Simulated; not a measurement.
# V_O (+2) in a 54-atom cell of SrO (Fm-3m), part 2 of 2

How does the lattice of SrO (Fm-3m) respond to V_O at charge +2, and which states lie at the filling edge? The model is a cell of 54 host atoms with 1 O taken out.

Plane-wave PAW DFT, r2SCAN; relaxation and single points of a defect supercell at fixed charge in a uniform background.

So far: Starting point; Relaxing the atoms, r2SCAN.

### 3. Single point

Level of this step: plane-wave PAW DFT, r2SCAN; single point of a charged defect supercell on the structure relaxed with r2SCAN; PAW set soft_1.

Defect states can disperse in a cell of this size, so the energy is taken again at a 2×2×2 shifted mesh, on the relaxed structure. This run also reports how far each state near the gap is spread.

The sampling is now a 2×2×2 shifted mesh.

qp2.point/input.yaml

```yaml
crystal:
  checkpoint: "../qp2.relax.run"
  host: checkpoint
total_charge: 2
basis:
  ecutwfc: 500
  xc_grid: 2
hamiltonian:
  xc: r2scan
  pseudopotentials: { kind: paw, paw: { folder: soft_1 } }
kpoints:
  mp_grid: { grid: [2, 2, 2], shift: [0.5, 0.5, 0.5] }
scf:
  occupations: { method: fermi_dirac, width: 0.01 }
  max_iter: 60
output:
  forces: true
  eigenvalues: true
  charged_corrections:
    epsilon: 3.86
    static_epsilon: 21.43
    defect_position: [0.666667, 0.666667, 0.333333]
  eigenstates: { localisation: true }
  populations: true
checkpoint:
  read: "../qp2.relax.run"
  write: "../qp2.point.run"
  compress: false
  write_wavefunctions: false
  write_every: 100000
```

Launch:

```sh
$ dft run input.yaml --threads 4 --pin off --max-ram 15073MiB --backend cpu --events-out ev --progress --plain --runs-dir out
```

Numbers of over 12 decimals in the logs are rounded to 6 here.

Log:

```text
[...]
crystal.checkpoint: the structure is that of <dir>, a `relax` run, at its step 5: its result, under r2scan at a charge of 2 e; 53 atoms read, 0 with a starting moment; crystal.structure_sha256 for this input is
[...]
Crystal: 53 atoms, lattice volume = 846.519 Å³
Basis set: ecut = 500 eV, 21595 PW (Γ), exchange–correlation on 160×160×160 points (8 copies of the dense FFT grid, shifted against one another)
Bands: 265, of which v1, the nominal top of the filled ones, is band 212 counted from 1 (211 counted from 0)
Symmetry: 1 space group operations
[...]
k-points: 4 of 8 (time reversal used)
[...]
Stability of the state it starts from, as read at its close in the unpolarized treatment: not read negative (Ritz values of 1 − χ₀K, real part plus size of imaginary part, from 1.0 to 1.8, by its mixing steps under no symmetry)
[...]
SCF iter   1: F=—  HF=-110877.833011 eV  |F-HF|=—  |Δ(HF+E_count)|=         —  Δρ=6.01e-4  dr2=3.20e-3  dr2_τ=1.66e-4  ethr=3.74e-7  ⟨swp⟩=12.0  Hψ=10743  notcnv=0  defer=32
eigensolver tolerance schedule calibrated: the retry pair's looser diagonalisation under-reported the residual by θ = 0.51 (0.13/decade); [...]
[...]
SCF iter   2: F=—  HF=-110877.832319 eV  |F-HF|=—  |Δ(HF+E_count)|=   6.92e-4  Δρ=2.80e-4  dr2=3.06e-4  dr2_τ=1.17e-4  ethr=3.74e-7  ⟨swp⟩=2.0  Hψ=1968  notcnv=0  defer=45
[...]
SCF iter   7: F=-110877.834345 eV  HF=-110877.834345 eV  |F-HF|=1.66e-9  |Δ(HF+E_count)|=   1.80e-8  Δρ=8.02e-7  dr2=7.37e-9  dr2_τ=2.40e-10  ethr=1.42e-11  ⟨swp⟩=4.0  Hψ=3060  notcnv=0
SCF 1 converged in 7 iterations: F = -110877.834345 eV  dr2 = 7.37e-9
[...]
SCF converged after 7 iterations
Free energy (F): -110877.834345 eV
[...]
Internal energy: -110877.834345 eV  (E = F + TS)
E sigma→0 (E₀):  -110877.834345 eV
Fermi energy:    9.724465 eV
[...]
--- Forces (eV/Å), atoms counted from 1 ---
  atom   1  Sr    -0.00408398    -0.00386656    -0.00241902
  atom   2  O     -0.00995228    -0.01078017    -0.00563960
  [... 7 atoms left out ...]
  atom  10  O     -0.00655740     0.00686567    -0.00021540
  [... 3 atoms left out ...]
  atom  14  O     -0.00717737     0.00014430     0.00659559
  [... 1 atom left out ...]
  atom  16  O     -0.00013140     0.00739322     0.00741472
  [... 10 atoms left out ...]
  atom  27  Sr    -0.00618699    -0.00577245     0.01963475
  [... 3 atoms left out ...]
  atom  31  Sr    -0.00499617     0.01990075    -0.00636163
  [... 1 atom left out ...]
  atom  33  Sr    -0.01985773     0.00541524     0.00606725
  [... 9 atoms left out ...]
  atom  43  Sr     0.01979452    -0.00555360    -0.00704389
  [... 1 atom left out ...]
  atom  45  Sr     0.00506065    -0.01961613     0.00565956
  atom  46  O     -0.00697906     0.00038884    -0.00743031
  [... 2 atoms left out ...]
  atom  49  Sr     0.00520532     0.00587420    -0.02029293
  [... 4 atoms left out ...]
  max |Σ_I F_I| component: 1.44e-2 eV/Å
--- Charged-cell corrections in eV (Makov–Payne, q = +2.000 e, ε = 3.860 of the electrons, 21.430 with the ions) ---
[...]
E_corr1          = +2.278008  (monopole, q²α_M/2εL)
  F Makov-Payne    = n/a  (the rows are of the electrons' constant alone; dft place-levels tells what screens the charge)
[...]
--- Band table (eV) ---
[...]
[... further k-points left out ...]
--- Löwdin populations: 53 sites ---
  site symbol       q [e]
     0     Sr      8.3163
     1      O      7.3650
  [... 7 atoms left out ...]
     9      O      7.3788
  [... 3 atoms left out ...]
    13      O      7.3788
  [... 1 atom left out ...]
    15      O      7.3787
  [... 10 atoms left out ...]
    26     Sr      8.3099
  [... 3 atoms left out ...]
    30     Sr      8.3099
  [... 1 atom left out ...]
    32     Sr      8.3099
  [... 9 atoms left out ...]
    42     Sr      8.3099
  [... 1 atom left out ...]
    44     Sr      8.3099
    45      O      7.3787
  [... 2 atoms left out ...]
    48     Sr      8.3100
  [... 4 atoms left out ...]
  spilling = 0.018167 (of n_electrons = 424.000000)
```

Run time: 91 s. Hardware: 4 threads of Arm Neoverse V2, shared host; peak memory 5.1 GiB; 5.7 min of CPU time.

Reading the cycles: dr2 is the Hartree energy of the density residual (eV), the measure of convergence; HF is the Harris–Foulkes estimate of the energy, which meets the free energy F at convergence.

Under r2SCAN at a 2×2×2 shifted mesh the largest force component on this structure is 0.02 eV/Å.

States next to the filling edge at the first k-point, on the run's own zero (eigenstates.tsv). The participation number counts the atoms that a state is spread over, of 53; bands count from 0.

```csv
spin,band,energy (eV),occupation,participation,largest share on,share
both,206,8.451,2.00,20.3,O26,0.09
both,207,8.468,2.00,17.8,O6,0.11
both,208,8.468,2.00,17.9,O6,0.11
both,209,8.488,2.00,17.0,O4,0.09
both,210,8.523,2.00,17.8,O4,0.08
both,211,8.523,2.00,17.8,O18,0.08
both,212,10.907,0.00,9.0,Sr27,0.14
both,213,12.802,0.00,48.4,Sr37,0.03
both,214,12.802,0.00,48.4,Sr47,0.03
both,215,12.812,0.00,46.1,Sr5,0.04
both,216,13.308,0.00,47.8,Sr9,0.03
```

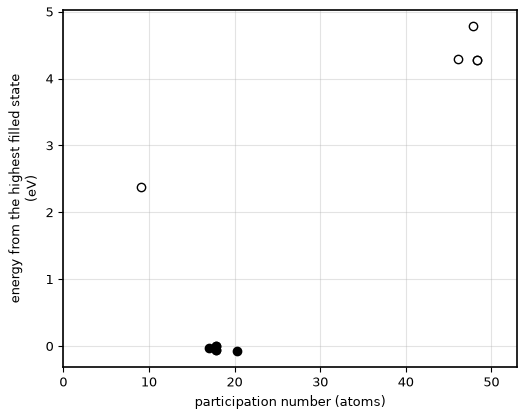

States next to the filling edge at the first k-point: energy against spread. Filled marks are occupied, open marks empty.

Under r2SCAN at the first k-point of a 2×2×2 shifted mesh, the highest filled state is spread over 18 of 53 atoms, and the lowest empty one, 2.38 eV above it, is spread over 9 of 53 atoms.

Löwdin populations of the atoms near the centre, and their excess over far atoms of the same element, which can also hold differences between inequivalent host sites (the log counts sites from 0):

```csv
atom,distance from the centre (Å),electrons,excess
Sr43,2.64,8.310,-0.006
Sr45,2.64,8.310,-0.006
Sr49,2.65,8.310,-0.006
Sr27,2.65,8.310,-0.006
Sr31,2.65,8.310,-0.006
Sr33,2.65,8.310,-0.006
O16,3.47,7.379,0.004
O10,3.47,7.379,0.004
```

From the caveats of place-levels on the r2SCAN run of this state at a 2×2×2 shifted mesh, each cut to its opening words:

- charge +2: it parts from the run that its charge is read beside by 2 carriers, of which the mean alone is read, by its potential at epsilon 3.86, taken for that of held [...]
- charge +2: its alignment with the host at atomic sites is doubtful: the cell is too small to show whether the defect's potential has decayed: take a larger one

### 4. What came out

```yaml
charge: +2
total_moment: none, the run has no spin polarisation
energy_gained_in_the_first_finished_relaxation_of_this_state_as_set_up: 1.71 eV, from the randomly displaced start
largest_displacement_from_the_ideal_sites: 0.14 Å
atoms_nearest_to_the_centre: Sr 2.64, Sr 2.64, Sr 2.65, Sr 2.65, Sr 2.65, Sr 2.65 Å
correction_by_place_levels_image_charge_and_alignment_r2scan: 0.36 eV
highest_filled_state_at_the_first_k_point: spread over 18 of 53 atoms
lowest_empty_state_at_the_first_k_point: 2.38 eV above it, spread over 9 of 53 atoms
```

In words: At charge +2 the cell relaxes by 1.71 eV from its start (a figure that depends in part on that start) in its first finished relaxation; after the last one (r2SCAN) atoms stand up to 0.14 Å from the ideal sites; at the first k-point the highest filled state is spread over 18 of 53 atoms and the lowest empty one lies 2.38 eV above it. place-levels (r2SCAN) holds charge +2 at 0 μB, and puts (+2/+1) at 1.62 eV above the valence top, with a gap of 3.74 eV. The energy fell by 1.711 eV from the randomly displaced start; against the sites as typed, Sr31 ends farthest off, by 0.14 Å, once the mean shift is taken out. Against a neutral run at the same places, place-levels reads the difference in charge as narrow (1.28 Å where it is widest against the cell, wide from 1.50 Å); the carrier so read can be that of either run. What this leaves open: r2SCAN makes the gap too small and tends to spread out bound carriers.

[Logs are printed without paths, hosts, clocks, repeated set-up lines and the standing remarks that a program may print on its own settings, such as how far it seeks lower states.]

[Hosts, paths, dates, database ids (printed as entryN), source tags and the programs' standing remarks are cut or masked in the printed files.]

[A defect's name tells the site on which it was built; relaxed atoms can leave that site.]

[For some hosts the program warned that the k-mesh of the response run may be too coarse for force constants and the static dielectric constant; such warnings are not shown here.]
